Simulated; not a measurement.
**A Fermi-surface study of a single layer of TiClO (space group of the slab cell Pmmn)**

```
Ti Cl O
1.0
     3.36100    0.00000    0.00000
     0.00000    3.78600    0.00000
     0.00000    0.00000   18.34124
Ti Cl O
2 2 2
Direct
  0.00000 0.50000 0.44766
  0.50000 0.00000 0.55234
  0.50000 0.50000 0.35439
  0.00000 0.00000 0.64561
  0.00000 0.00000 0.47570
  0.50000 0.50000 0.52430
```

Computed with an electronic-structure code, DFT PBE, scalar-relativistic, plane waves, PAW; levels and slopes on a dense k mesh at the converged density. No spin polarisation. k mesh for the levels: 44×40×1. Unrelaxed database geometry (largest force 0.4 eV/Å).

### 1. The sheets

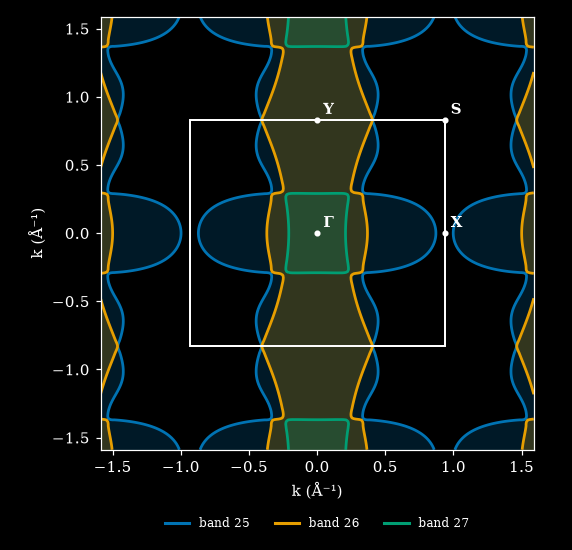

Computed Fermi surface of this layer. Contours mark where each band crosses the level; filled states are shaded.

**Describe the Fermi surface sheet by sheet.**

Three bands cross the Fermi level.

Band 25: open lines that run across the zone parallel to Γ–Y.
Band 26: open lines that run across the zone parallel to Γ–Y.
Band 27: one electron pocket centred at Γ (8.2 % of the zone).

**How large is the density of states at the Fermi level?**

The density of states at the Fermi level is 4.8 states/eV per primitive cell.

### 2. Shifting the Fermi level

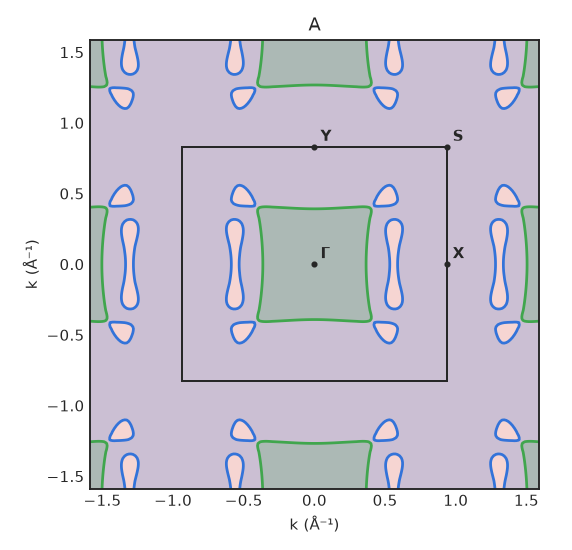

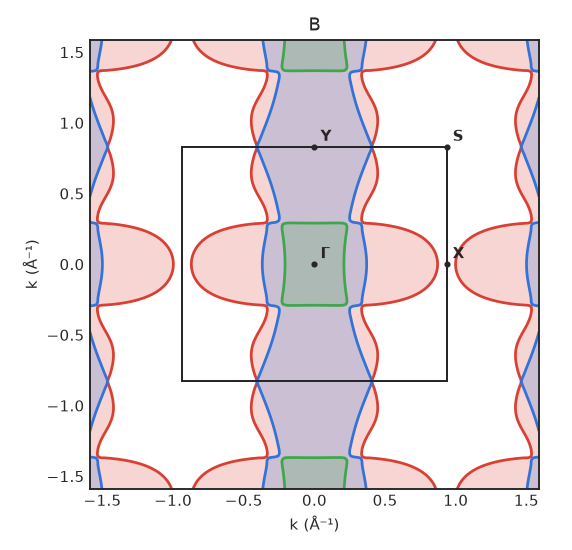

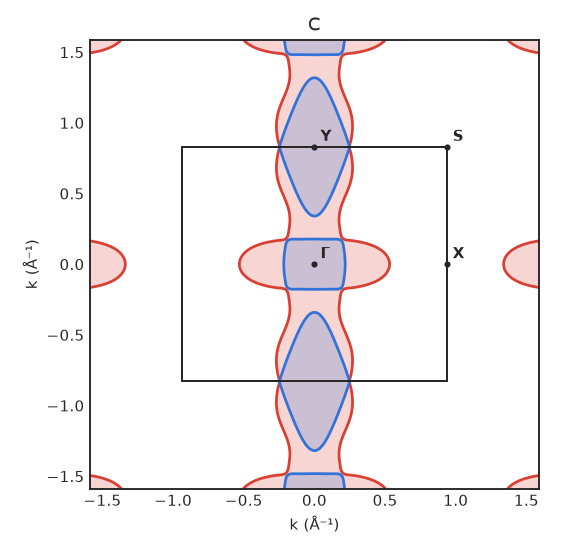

Constant-energy contours of this layer at the Fermi level, 0.25 eV below it and 0.25 eV above it, in shuffled order (rigid bands, one colour a band; states under the level are shaded).

**Order the panels by energy.**

C lies 0.25 eV below, B is the Fermi surface and A lies 0.25 eV above: electron regions grow and hole regions shrink with energy.

**What does the calculation give for the electrons per cell that each shift takes, and for the density of states?**

Lowering the level removes 1.1 electrons per primitive cell and raising it adds 2.3. The density of states goes from 4.0 through 4.8 to 5.5 states/eV. Between the Fermi level and the upper panel lies a peak (mean 9.1 states/eV).

### 3. Cuts and bands

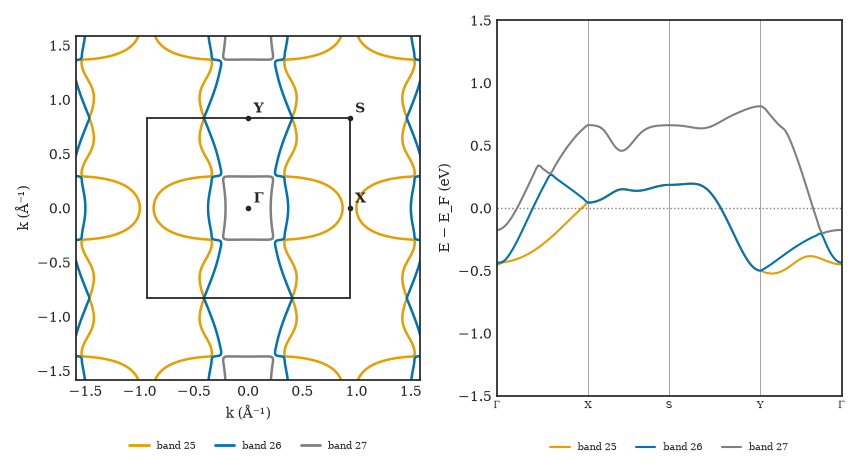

This layer: cut through the Fermi surface in the plane of the sheet, and the bands that cross the Fermi level.

**For each band, read its level at the labelled points (eV from the Fermi level).**

```
   band      Γ      X      Y      S
band 25  −0.45  +0.04  −0.50  +0.18
band 26  −0.43  +0.04  −0.50  +0.18
band 27  −0.17  +0.66  +0.81  +0.66
```

Negative values are filled states.

No Hubbard term was used and no spin, so a compound that is really a magnetic or Mott insulator can come out metallic. A magnetic state wasn't tried and may lie lower. Necks and pockets thinner than about two mesh steps aren't resolved, so separate pockets may in truth be joined.

Cost: 56 s on 2 threads of Intel(R) Xeon(R) 6975P-C (Granite Rapids) (shared host), peak memory 1.8 GiB.
